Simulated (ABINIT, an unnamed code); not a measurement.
# A GW chain in ABINIT: CsCaH3 (Pm-3m), part 2 of 3

Aim: the G0W0 gap of CsCaH3 (Pm-3m) on LDA, step by step.

ABINIT 10.8.3.22 (patched build); LDA and many-body steps on it, plane waves. Known limits of the many-body steps: not at the basis limit; no spin-orbit coupling; coarse k mesh.

So far. Step 2 (Ground state): The gap is direct, at (0.500, 0.500, 0.000).

## 3. Bands along the symmetry lines

Level of this step: DFT, LDA, plane waves, norm-conserving pseudopotentials (ABINIT).

Levels along a band path, at the cheap level, show where the edges lie and whether the meshes to come will hold them.

Contents of run.abi:

```
acell 3*1.0 Angstrom
rprim 
  4.621186000000 0.000000000000 0.000000000000
  0.000000000000 4.621186000000 0.000000000000
  0.000000000000 0.000000000000 4.621186000000
ntypat 3
znucl 55 20 1
natom 5
typat 1 2 3 3 3
xred 
  0.000000000000 0.000000000000 0.000000000000
  0.500000000000 0.500000000000 0.500000000000
  0.500000000000 0.000000000000 0.500000000000
  0.000000000000 0.500000000000 0.500000000000
  0.500000000000 0.500000000000 0.000000000000
pp_dirpath "pseudos"
pseudos "Cs.upf, Ca.upf, H.upf"
ecut 31
iscf -2
irdden 1
kptopt 0
nkpt 50
kpt 
  0.00000000 0.00000000 0.00000000
  0.00000000 0.06250000 0.00000000
  0.00000000 0.12500000 0.00000000
  0.00000000 0.18750000 0.00000000
  0.00000000 0.25000000 0.00000000
  0.00000000 0.31250000 0.00000000
  0.00000000 0.37500000 0.00000000
  0.00000000 0.43750000 0.00000000
  0.00000000 0.50000000 0.00000000
  0.06250000 0.50000000 0.00000000
  0.12500000 0.50000000 0.00000000
  0.18750000 0.50000000 0.00000000
  0.25000000 0.50000000 0.00000000
  0.31250000 0.50000000 0.00000000
  0.37500000 0.50000000 0.00000000
  0.43750000 0.50000000 0.00000000
  0.50000000 0.50000000 0.00000000
  0.43750000 0.43750000 0.00000000
  0.37500000 0.37500000 0.00000000
  0.31250000 0.31250000 0.00000000
  0.25000000 0.25000000 0.00000000
  0.18750000 0.18750000 0.00000000
  0.12500000 0.12500000 0.00000000
  0.06250000 0.06250000 0.00000000
  0.00000000 0.00000000 0.00000000
  0.06250000 0.06250000 0.06250000
  0.12500000 0.12500000 0.12500000
  0.18750000 0.18750000 0.18750000
  0.25000000 0.25000000 0.25000000
  0.31250000 0.31250000 0.31250000
  0.37500000 0.37500000 0.37500000
  0.43750000 0.43750000 0.43750000
  0.50000000 0.50000000 0.50000000
  0.43750000 0.50000000 0.43750000
  0.37500000 0.50000000 0.37500000
  0.31250000 0.50000000 0.31250000
  0.25000000 0.50000000 0.25000000
  0.18750000 0.50000000 0.18750000
  0.12500000 0.50000000 0.12500000
  0.06250000 0.50000000 0.06250000
  0.00000000 0.50000000 0.00000000
  0.50000000 0.50000000 0.50000000
  0.50000000 0.50000000 0.43750000
  0.50000000 0.50000000 0.37500000
  0.50000000 0.50000000 0.31250000
  0.50000000 0.50000000 0.25000000
  0.50000000 0.50000000 0.18750000
  0.50000000 0.50000000 0.12500000
  0.50000000 0.50000000 0.06250000
  0.50000000 0.50000000 0.00000000
istwfk *1
nband 18
nbdbuf 2
tolwfr 1e-08
nstep 40
prtwf 0
prtvol 0
indata_prefix "in"
outdata_prefix "out"
tmpdata_prefix "tmp"
```

Launch:

```
$ abinit run.abi > log
```

Numbers of over 12 decimals in the logs are rounded to 6 here.

What it wrote:

```text
.Version 10.8.3.22 of ABINIT. v10.8.2 released Aug 2026.

 Symmetries : space group Pm -3 m (#221); Bravais cP (primitive cubic)
[... echo of the input left out ...]
== DATASET  1 ==================================================================
-   mpi_nproc: 1, omp_nthreads: -1 (-1 if OMP is not activated)

--- !DatasetInfo
iteration_state: {dtset: 1, }
dimensions: {natom: 5, nkpt: 50, mband: 18, nsppol: 1, nspinor: 1, nspden: 1, mpw: 5528, }
cutoff_energies: {ecut:  31.0, pawecutdg:  -1.0, }
electrons: {nelect:   2.20000000E+01, charge:   0.00000000E+00, occopt:   1.00000000E+00, tsmear:   1.00000000E-02, }

 Real(R)+Recip(G) space primitive vectors, cartesian coordinates (Bohr,Bohr^-1):
 R(1)=  8.7327759  0.0000000  0.0000000  G(1)=  0.1145111  0.0000000  0.0000000
 R(2)=  0.0000000  8.7327759  0.0000000  G(2)=  0.0000000  0.1145111  0.0000000
 R(3)=  0.0000000  0.0000000  8.7327759  G(3)=  0.0000000  0.0000000  0.1145111
 Unit cell volume ucvol=  6.6597350E+02 bohr^3
 Angles (23,13,12)=  9.00000000E+01  9.00000000E+01  9.00000000E+01 degrees

 getcut: wavevector=  0.0000  0.0000  0.0000  ngfft=  45  45  45
         ecut(hartree)=     31.000   => boxcut(ratio)=   2.01027

--- Pseudopotential description ------------------------------------------------
- Cs Generated using ONCVPSP code by D. R. Hamann
- 55.00000   9.00000  201201                  znucl, zion, pspdat
12 -1012 3 -1 2328                            pspcod,pspxc,lmax,lloc,mmax
     nproj     2     2     2     2
  pspatm : epsatm=   21.68725381
         --- l  ekb(1:nproj) -->
             0    6.247599    0.778427
             1    6.343167    0.797067
             2    3.778962    0.917083
[...]
pspatm: atomic psp has been read  and splines computed

- Ca Generated using ONCVPSP code by D. R. Hamann
- 20.00000  10.00000  180309                  znucl, zion, pspdat
12 -1012 2 -1 1724                            pspcod,pspxc,lmax,lloc,mmax
     nproj     2     2     2     0
  pspatm : epsatm=   12.51424511
         --- l  ekb(1:nproj) -->
[...]
pspatm: atomic psp has been read  and splines computed

- H Generated using ONCVPSP code by D. R. Hamann
-  1.00000   1.00000  180309                  znucl, zion, pspdat
12 -1012 1 -1 1180                            pspcod,pspxc,lmax,lloc,mmax
     nproj     2     1     0     0
  pspatm : epsatm=    0.35439867
         --- l  ekb(1:nproj) -->
[...]
1   -0.275071
 pspatm: atomic psp has been read  and splines computed

--------------------------------------------------------------------------------

================================================================================
 prteigrs : about to open file out_EIG
 Non-SCF case, kpt    1 (  0.00000  0.00000  0.00000), residuals and eigenvalues=
  7.21E-09  4.20E-09  3.96E-09  5.82E-09  5.35E-09  5.10E-09  5.54E-09  9.06E-09
[...]
Non-SCF case, kpt   49 (  0.50000  0.50000  0.06250), residuals and eigenvalues=
[...]
Non-SCF case, kpt   50 (  0.50000  0.50000  0.00000), residuals and eigenvalues=
[...]
-2.1507E-01 -1.9791E-01 -3.6100E-03  5.1210E-02  5.1210E-02  1.5447E-01
  2.0678E-01  2.0678E-01  2.3605E-01  2.6472E-01  3.2050E-01  3.6196E-01

--- !ResultsGS
iteration_state: {dtset: 1, }
comment   : Summary of ground state results
lattice_vectors:
- [  8.7327759,   0.0000000,   0.0000000, ]
- [  0.0000000,   8.7327759,   0.0000000, ]
- [  0.0000000,   0.0000000,   8.7327759, ]
lattice_lengths: [   8.73278,    8.73278,    8.73278, ]
lattice_angles: [ 90.000,  90.000,  90.000, ] # degrees, (23, 13, 12)
lattice_volume:   6.6597350E+02
convergence: {deltae:  0.000E+00, res2:  0.000E+00, residm:  9.991E-09, diffor:  0.000E+00, }
etotal    :  -6.39152226E+01
entropy   :   0.00000000E+00
fermie    :   5.12095198E-02
cartesian_stress_tensor: null
pressure_GPa: null
xred      :
- [  0.0000E+00,   0.0000E+00,   0.0000E+00, Cs]
- [  5.0000E-01,   5.0000E-01,   5.0000E-01, Ca]
- [  5.0000E-01,   0.0000E+00,   5.0000E-01,  H]
- [  0.0000E+00,   5.0000E-01,   5.0000E-01,  H]
- [  5.0000E-01,   5.0000E-01,   0.0000E+00,  H]
cartesian_forces: null
force_length_stats: {min: null, max: null, mean: null, }

 Integrated electronic density in atomic spheres:
 ------------------------------------------------
 Atom  Sphere_radius  Integrated_density
[...]
================================================================================

 ----iterations are completed or convergence reached----

 Mean square residual over all n,k,spin=   69.116E-10; max=  99.907E-10
 reduced coordinates (array xred) for    5 atoms
[...]
0.000000000000      0.500000000000      0.500000000000
       0.500000000000      0.500000000000      0.000000000000

 cartesian coordinates (angstrom) at end:
    1      0.000000     0.000000     0.000000
    2      2.310593     2.310593     2.310593
    3      2.310593     0.000000     2.310593
    4      0.000000     2.310593     2.310593
    5      2.310593     2.310593     0.000000
 length scales=  1.889726125908  1.889726125908  1.889726125908 bohr
              =  1.000000000000  1.000000000000  1.000000000000 angstroms
 prteigrs : about to open file out_EIG
 Eigenvalues (hartree) for nkpt=  50  k points:
 kpt#   1, nband= 18, wtk=  1.00000, kpt=  0.0000  0.0000  0.0000 (reduced coord)
[...]
kpt#   2, nband= 18, wtk=  1.00000, kpt=  0.0000  0.0625  0.0000 (reduced coord)
[...]
kpt#   3, nband= 18, wtk=  1.00000, kpt=  0.0000  0.1250  0.0000 (reduced coord)
[...]
kpt#  49, nband= 18, wtk=  1.00000, kpt=  0.5000  0.5000  0.0625 (reduced coord)
[...]
0.32145    0.36234
 kpt#  50, nband= 18, wtk=  1.00000, kpt=  0.5000  0.5000  0.0000 (reduced coord)
  -1.36914   -0.68978   -0.68087   -0.68087   -0.67988   -0.21507   -0.21507   -0.19791
  -0.00361    0.05121    0.05121    0.15447    0.20678    0.20678    0.23605    0.26472
   0.32050    0.36196

== END DATASET(S) ==============================================================
================================================================================

 -outvars: echo values of variables after computation  --------
            nband          18
             nkpt          50
          spgroup         221
 [... the other variables as echoed above ...]

 Calculation completed.
```

Hardware: 1 MPI rank of Arm Neoverse V1, shared host.

This step gave:

| Item | Value |
| --- | --- |
| gap | 2.810 eV |
| k of the valence top | 0.5, 0.5, 0 |
| k of the conduction bottom | 0.5, 0.5, 0 |
| least direct gap | 2.810 eV |

The gap is 2.810 eV, as in the run before at this level.

Electronic bands along the path, in eV, zero at the top of the highest filled band:

| point | band 8 | band 9 | band 10 | band 11 | band 12 | band 13 | band 14 | band 15 |
| --- | --- | --- | --- | --- | --- | --- | --- | --- |
| Γ | -6.86 | -2.81 | -0.67 | -0.67 | 5.36 | 5.36 | 5.36 | 6.32 |
| X | -6.83 | -1.24 | -0.88 | -0.40 | 4.71 | 5.14 | 5.14 | 5.40 |
| M | -6.78 | -1.49 | 0.00 | 0.00 | 2.81 | 4.23 | 4.23 | 5.03 |
| Γ | -6.86 | -2.81 | -0.67 | -0.67 | 5.36 | 5.36 | 5.36 | 6.32 |
| R | -7.16 | -0.60 | -0.60 | -0.60 | 4.46 | 4.46 | 4.46 | 4.77 |
| X | -6.83 | -1.24 | -0.88 | -0.40 | 4.71 | 5.14 | 5.14 | 5.40 |
| jump to R | -7.16 | -0.60 | -0.60 | -0.60 | 4.46 | 4.46 | 4.46 | 4.77 |
| M | -6.78 | -1.49 | 0.00 | 0.00 | 2.81 | 4.23 | 4.23 | 5.03 |

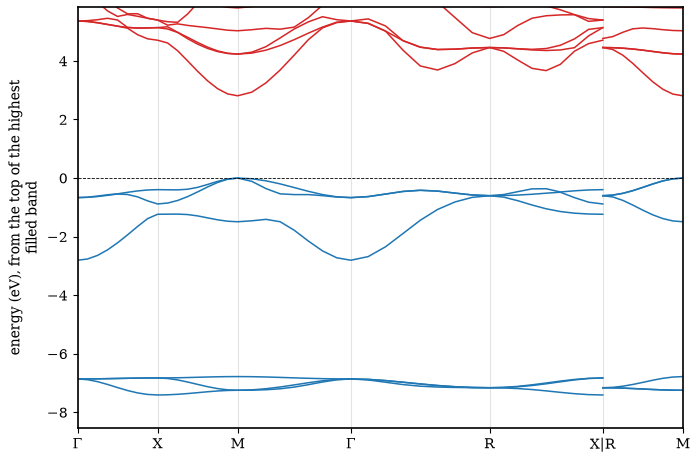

Electronic bands along the path; lines of filled and empty bands in two colours.

## 4. Empty states on the mesh, 2×2×2 mesh, 187 bands

The sums over transitions need many empty states on a uniform mesh; this step solves for them.

Contents of run.abi:

```
acell 3*1.0 Angstrom
rprim 
  4.621186000000 0.000000000000 0.000000000000
  0.000000000000 4.621186000000 0.000000000000
  0.000000000000 0.000000000000 4.621186000000
ntypat 3
znucl 55 20 1
natom 5
typat 1 2 3 3 3
xred 
  0.000000000000 0.000000000000 0.000000000000
  0.500000000000 0.500000000000 0.500000000000
  0.500000000000 0.000000000000 0.500000000000
  0.000000000000 0.500000000000 0.500000000000
  0.500000000000 0.500000000000 0.000000000000
pp_dirpath "pseudos"
pseudos "Cs.upf, Ca.upf, H.upf"
ecut 31
ngkpt 2 2 2
nshiftk 1
shiftk 0 0 0
kptopt 1
chksymbreak 0
iscf -2
irdden 1
istwfk *1
nband 187
nbdbuf 16
tolwfr 1e-09
nstep 60
prtvol 0
indata_prefix "in"
outdata_prefix "out"
tmpdata_prefix "tmp"
```

Launch:

```
$ abinit run.abi > log
```

What it wrote:

```text
.Version 10.8.3.22 of ABINIT. v10.8.2 released Aug 2026.

 Symmetries : space group Pm -3 m (#221); Bravais cP (primitive cubic)
[... echo of the input left out ...]
== DATASET  1 ==================================================================
-   mpi_nproc: 1, omp_nthreads: -1 (-1 if OMP is not activated)

--- !DatasetInfo
iteration_state: {dtset: 1, }
dimensions: {natom: 5, nkpt: 4, mband: 187, nsppol: 1, nspinor: 1, nspden: 1, mpw: 5520, }
cutoff_energies: {ecut:  31.0, pawecutdg:  -1.0, }
electrons: {nelect:   2.20000000E+01, charge:   0.00000000E+00, occopt:   1.00000000E+00, tsmear:   1.00000000E-02, }

 Real(R)+Recip(G) space primitive vectors, cartesian coordinates (Bohr,Bohr^-1):
 R(1)=  8.7327759  0.0000000  0.0000000  G(1)=  0.1145111  0.0000000  0.0000000
 R(2)=  0.0000000  8.7327759  0.0000000  G(2)=  0.0000000  0.1145111  0.0000000
 R(3)=  0.0000000  0.0000000  8.7327759  G(3)=  0.0000000  0.0000000  0.1145111
 Unit cell volume ucvol=  6.6597350E+02 bohr^3
 Angles (23,13,12)=  9.00000000E+01  9.00000000E+01  9.00000000E+01 degrees

 getcut: wavevector=  0.0000  0.0000  0.0000  ngfft=  45  45  45
         ecut(hartree)=     31.000   => boxcut(ratio)=   2.01027

--- Pseudopotential description ------------------------------------------------
- Cs Generated using ONCVPSP code by D. R. Hamann
- 55.00000   9.00000  201201                  znucl, zion, pspdat
12 -1012 3 -1 2328                            pspcod,pspxc,lmax,lloc,mmax
     nproj     2     2     2     2
  pspatm : epsatm=   21.68725381
         --- l  ekb(1:nproj) -->
             0    6.247599    0.778427
             1    6.343167    0.797067
             2    3.778962    0.917083
[...]
pspatm: atomic psp has been read  and splines computed

- Ca Generated using ONCVPSP code by D. R. Hamann
- 20.00000  10.00000  180309                  znucl, zion, pspdat
12 -1012 2 -1 1724                            pspcod,pspxc,lmax,lloc,mmax
     nproj     2     2     2     0
  pspatm : epsatm=   12.51424511
         --- l  ekb(1:nproj) -->
[...]
pspatm: atomic psp has been read  and splines computed

- H Generated using ONCVPSP code by D. R. Hamann
-  1.00000   1.00000  180309                  znucl, zion, pspdat
12 -1012 1 -1 1180                            pspcod,pspxc,lmax,lloc,mmax
     nproj     2     1     0     0
  pspatm : epsatm=    0.35439867
         --- l  ekb(1:nproj) -->
[...]
1   -0.275071
 pspatm: atomic psp has been read  and splines computed

--------------------------------------------------------------------------------

================================================================================
 prteigrs : about to open file out_EIG
 Non-SCF case, kpt    1 (  0.00000  0.00000  0.00000), residuals and eigenvalues=
  1.89E-10  6.45E-10  1.77E-10  2.37E-10  3.10E-10  8.29E-11  8.32E-11  6.90E-10
  8.35E-11  4.81E-11  9.79E-11  8.24E-11  1.58E-10  8.95E-10  5.47E-11  7.66E-11
  6.44E-11  7.91E-11  5.93E-10  6.23E-11  5.65E-11  1.42E-10  1.24E-10  1.49E-10
[...]
-1.3692E+00 -6.9136E-01 -6.7998E-01 -6.7998E-01 -6.7998E-01 -2.0090E-01
 -2.0090E-01 -2.0090E-01 -5.1918E-02  2.6672E-02  2.6672E-02  2.4832E-01
  2.4832E-01  2.4832E-01  2.8335E-01  2.8335E-01  3.1159E-01  3.1159E-01
[...]
2.6793E+00  2.7095E+00  2.7095E+00  2.7095E+00  2.7193E+00  2.7212E+00
  2.7212E+00  2.7627E+00  2.7627E+00  2.7627E+00  2.7972E+00  2.7972E+00
  2.8169E+00
 prteigrs : prtvol=0 or 1, do not print more k-points.

--- !ResultsGS
iteration_state: {dtset: 1, }
comment   : Summary of ground state results
lattice_vectors:
- [  8.7327759,   0.0000000,   0.0000000, ]
- [  0.0000000,   8.7327759,   0.0000000, ]
- [  0.0000000,   0.0000000,   8.7327759, ]
lattice_lengths: [   8.73278,    8.73278,    8.73278, ]
lattice_angles: [ 90.000,  90.000,  90.000, ] # degrees, (23, 13, 12)
lattice_volume:   6.6597350E+02
convergence: {deltae:  0.000E+00, res2:  0.000E+00, residm:  9.933E-10, diffor:  0.000E+00, }
etotal    :  -6.39152226E+01
entropy   :   0.00000000E+00
fermie    :   5.12095198E-02
cartesian_stress_tensor: null
pressure_GPa: null
xred      :
- [  0.0000E+00,   0.0000E+00,   0.0000E+00, Cs]
- [  5.0000E-01,   5.0000E-01,   5.0000E-01, Ca]
- [  5.0000E-01,   0.0000E+00,   5.0000E-01,  H]
- [  0.0000E+00,   5.0000E-01,   5.0000E-01,  H]
- [  5.0000E-01,   5.0000E-01,   0.0000E+00,  H]
cartesian_forces: null
force_length_stats: {min: null, max: null, mean: null, }

 Integrated electronic density in atomic spheres:
 ------------------------------------------------
 Atom  Sphere_radius  Integrated_density
[...]
================================================================================

 ----iterations are completed or convergence reached----

 Mean square residual over all n,k,spin=   38.491E-11; max=  99.332E-11
 reduced coordinates (array xred) for    5 atoms
[...]
0.500000000000      0.500000000000      0.000000000000

 cartesian coordinates (angstrom) at end:
    1      0.000000     0.000000     0.000000
    2      2.310593     2.310593     2.310593
    3      2.310593     0.000000     2.310593
    4      0.000000     2.310593     2.310593
    5      2.310593     2.310593     0.000000
 length scales=  1.889726125908  1.889726125908  1.889726125908 bohr
              =  1.000000000000  1.000000000000  1.000000000000 angstroms
 prteigrs : about to open file out_EIG
 Eigenvalues (hartree) for nkpt=   4  k points:
 kpt#   1, nband=187, wtk=  0.12500, kpt=  0.0000  0.0000  0.0000 (reduced coord)
[...]
2.61526    2.63689    2.63689    2.63689    2.67934    2.67934    2.67934    2.70946
   2.70946    2.70946    2.71934    2.72122    2.72122    2.76267    2.76267    2.76267
   2.79721    2.79722    2.81691
 prteigrs : prtvol=0 or 1, do not print more k-points.

== END DATASET(S) ==============================================================
================================================================================

 -outvars: echo values of variables after computation  --------
            nband         187
             nkpt           4
          spgroup         221
 [... the other variables as echoed above ...]

 Calculation completed.
```

This step gave:

```yaml
gap: 2.810 eV
k_of_the_valence_top: 0.5, 0.5, 0
k_of_the_conduction_bottom: 0.5, 0.5, 0
least_direct_gap: 2.810 eV
k_points_computed: 4
lowest_point_of_the_top_converged_band_above_the_valence_top: 70.3599 eV
```

On this mesh the gap is 2.810 eV.

## 5. Screening, 2×2×2 mesh, 171 bands, screening to 176.9 eV

The RPA dielectric matrix is built and inverted for each q.

This step: RPA screening on LDA, plane waves, norm-conserving pseudopotentials.

Edit run.abi of step 4 so:

```diff
@@ -23,10 +23,11 @@
 chksymbreak 0
-iscf -2
-irdden 1
 istwfk *1
-nband 187
-nbdbuf 16
-tolwfr 1e-09
-nstep 60
-prtvol 0
+occopt 1
+irdwfk 1
+optdriver 3
+nband 171
+ecuteps 6.5
+inclvkb 2
+awtr 1
+symchi 1
 indata_prefix "in"
```

Launch:

```
$ abinit run.abi > log
```

What it wrote:

```text
.Version 10.8.3.22 of ABINIT. v10.8.2 released Aug 2026.

 Symmetries : space group Pm -3 m (#221); Bravais cP (primitive cubic)
[... echo of the input left out ...]
== DATASET  1 ==================================================================
-   mpi_nproc: 1, omp_nthreads: -1 (-1 if OMP is not activated)

--- !DatasetInfo
iteration_state: {dtset: 1, }
dimensions: {natom: 5, nkpt: 4, mband: 171, nsppol: 1, nspinor: 1, nspden: 1, mpw: 5520, }
cutoff_energies: {ecut:  31.0, pawecutdg:  -1.0, }
electrons: {nelect:   2.20000000E+01, charge:   0.00000000E+00, occopt:   1.00000000E+00, tsmear:   1.00000000E-02, }

 SCREENING: Calculation of the susceptibility and dielectric matrices

 Based on a program developped by R.W. Godby, V. Olevano, G. Onida, and L. Reining.
 Incorporated in ABINIT by V. Olevano, G.-M. Rignanese, and M. Torrent.
.Using double precision arithmetic ; gwpc =  8

[... cell and pseudopotentials left out ...]
--------------------------------------------------------------------------------

 ==== K-mesh for the wavefunctions ====
 Number of points in the irreducible wedge :     4
[... list of points left out ...]
 Together with 48 symmetry operations and time-reversal symmetry
 yields     8 points in the full Brillouin Zone.

 ==== Q-mesh for the screening function ====
 Number of points in the irreducible wedge :     4
[... list of points left out ...]
 Together with 48 symmetry operations and time-reversal symmetry
 yields     8 points in the full Brillouin Zone.

 setmesh: FFT mesh size selected  =    32x   32x   32
          total number of points  =        32768

 vcoul_init : cutoff-mode = AUXILIARY_FUNCTION
 q-points for optical limit:   1
     1)      0.000010    0.000020    0.000030

- screening: taking advantage of time-reversal symmetry
- Maximum band index for partially occupied states nbvw = 11
- Remaining bands to be divided among processors   nbcw = 160
- Number of bands treated by each node ~160

 Number of electrons calculated from density =   22.0000; Expected =   22.0000
 average of density, n =  0.033034
 r_s =    1.9334
 omega_plasma =   17.5323 [eV]

 calculating chi0 at frequencies [eV] :
  1    0.000000E+00    0.000000E+00
  2    0.000000E+00    1.753228E+01

--------------------------------------------------------------------------------
  q-point number  1        q = ( 0.000000, 0.000000, 0.000000) [r.l.u.]
--------------------------------------------------------------------------------
[... chi0 elements left out ...]
 For q-point:  0.000010 0.000020 0.000030
  dielectric constant =   4.3415
  dielectric constant without local fields =   4.8955

  Average fulfillment of the sum rule on Im[epsilon] for q-point    1 :     81.62  [%]
[... wings left out ...]
  q-point number  2        q = ( 0.500000, 0.000000, 0.000000) [r.l.u.]
--------------------------------------------------------------------------------
[... chi0 elements left out ...]
  Average fulfillment of the sum rule on Im[epsilon] for q-point    2 :     86.11  [%]

 [... 2 further q-points ...]
```

This step gave:

| Quantity | Value |
| --- | --- |
| ε∞ with local fields, on this mesh, along the program's q direction | 4.341 |
| the same without local fields | 4.896 |
| plasma frequency | 17.53 eV |
| plane waves in the screening matrix | 515 |

Local fields lower ε∞ by 11 %. On a Γ-centred mesh this coarse the value itself is usually too large, while a short band sum pulls it down.

(Part 2 of 3 ends here.)

[Paths, hosts, dates, memory and timing lines, banners, echoed tables and standing remarks are left out of the program output.]

[Logs are printed without paths, hosts, clocks, repeated set-up lines and the standing remarks that a program may print on its own settings, such as how far it seeks lower states.]

[Runs of the session that timed out or met a known fault of the program may be left out.]

[Hosts, paths, dates, database ids (printed as entryN), source tags and the programs' standing remarks are cut or masked in the printed files.]

[G0W0 gaps are taken among the corrected bands and points alone; a level outside them can change the order at an edge.]

[Where the unnamed code stands beside ABINIT at settings called matched, ABINIT's density can come from a denser mesh and the files from another edition; pairs whose starting gaps differed by over 0.03 eV were left out, so agreement reads better than it is.]
